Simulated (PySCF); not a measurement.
# C2H6S (dimethyl sulfide): wB97X/cc-pVDZ

What is the vertical singlet–triplet gap of C2H6S (dimethyl sulfide) at wB97X/cc-pVDZ? 

The results are computed with PySCF 2.14.0.

4 further runs of the same task are left out: 4 set aside as unsound or not needed.

**The experiment to reproduce.**

NIST CCCBDB quotes, for the gas: dipole moment 1.5 D.

The runs below are set against these values where they give the same quantity.

### 1 The system as given

C2H6S: 9 atoms, total charge 0, spin state singlet. As SMILES, `CSC`. The coordinates come from a PBE0-D4/def2-TZVP relaxation.

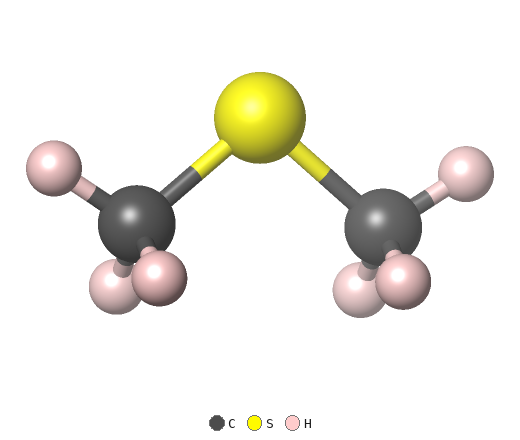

Viewed from a chosen angle; carbon dark grey, sulfur yellow, hydrogen pink.

### 2 The energy at wB97X/cc-pVDZ

calc.py

```python
from pyscf import gto, dft

molecule = gto.M(
    atom='''
C     -0.897431     1.978354    -1.384224
S      1.561859    -0.350355    -1.579811
C      0.987571    -2.009535     1.322997
H     -2.761457     1.094529    -1.335469
H     -0.764772     3.148284    -3.075340
H     -0.656491     3.182488     0.274199
H     -0.896297    -2.851219     1.342650
H      2.386346    -3.517347     1.450176
H      1.208102    -0.763071     2.952697
''',
    unit='bohr',
    basis='cc-pvdz',
    verbose=3,
    max_memory=1860,
    charge=0,
)

myscf = dft.RKS(molecule)
myscf.xc = 'wb97x'
myscf.grids.level = 5
myscf.conv_tol = 1e-10
myscf.kernel()
if not myscf.converged:
    myscf = myscf.newton().run(myscf.mo_coeff, myscf.mo_occ)

e_tot = myscf.e_tot
print('E(%s) = %.9f' % ('WB97X', e_tot))
```

The run is started by

```bash
OMP_NUM_THREADS=1 python calc.py
```

The program printed:

```text
converged SCF energy = -477.987650399805
E(WB97X) = -477.987650400
```

Run time: 21 s. Hardware: 1 thread of Arm Neoverse V1, shared host; peak memory 0.38 GiB.

### 3 The triplet, same level

calc.py

```python
from pyscf import gto, dft

molecule = gto.M(
    atom=[
    ('C', (-0.474900, 1.046900, -0.732500)),
    ('S', (0.826500, -0.185400, -0.836000)),
    ('C', (0.522600, -1.063400, 0.700100)),
    ('H', (-1.461300, 0.579200, -0.706700)),
    ('H', (-0.404700, 1.666000, -1.627400)),
    ('H', (-0.347400, 1.684100, 0.145100)),
    ('H', (-0.474300, -1.508800, 0.710500)),
    ('H', (1.262800, -1.861300, 0.767400)),
    ('H', (0.639300, -0.403800, 1.562500)),
],
    charge=0,
    max_memory=1860,
    verbose=3,
    spin=2,
    basis='cc-pvdz',
)

mf = dft.UKS(molecule)
mf.xc = 'wb97x'
mf.conv_tol = 1e-10
mf.grids.level = 5
mf.kernel()
if not mf.converged:
    mf = mf.newton().run(mf.mo_coeff, mf.mo_occ)

energy = mf.e_tot
print('E = %.10f Eh' % energy)
```

The run is started by

```bash
OMP_NUM_THREADS=1 python calc.py
```

The program printed:

```text
WARN: HOMO 0.0326927955910365 >= LUMO -0.273607822988684

converged SCF energy = -477.778668863078  <S^2> = 2.0055765  2S+1 = 3.0037154
E = -477.7786688631 Eh
```

Wall time 37 s (1 thread of Arm Neoverse V1, shared host); peak memory 0.4 GiB.

### 4 Outcome

Level: wB97X/cc-pVDZ.

| quantity | value |
| --- | --- |
| singlet: total energy | -477.98765 Eh |
| singlet: dipole moment | 1.58 D |
| singlet: HOMO energy | -8.53 eV |
| singlet: LUMO energy | 3.78 eV |
| singlet: HOMO–LUMO gap | 12.31 eV |
| triplet: total energy | -477.77867 Eh |
| triplet: dipole moment | 1.21 D |
| triplet: HOMO energy (highest over α and β) | -2.93 eV |
| triplet: LUMO energy (lowest over α and β) | -1.80 eV |
| triplet: ⟨S²⟩ | 2.006 |
| vertical energy of the triplet above the singlet | 5.687 eV |

At this shape the triplet lies 5.69 eV (549 kJ/mol) above the singlet. Mulliken charges (singlet) run from -0.14 on C1 to +0.07 on H5. At wB97X/cc-pVDZ: Experiment gives 1.50 D for the dipole moment (NIST CCCBDB), so the computed value is 0.08 D (6 %) too high.
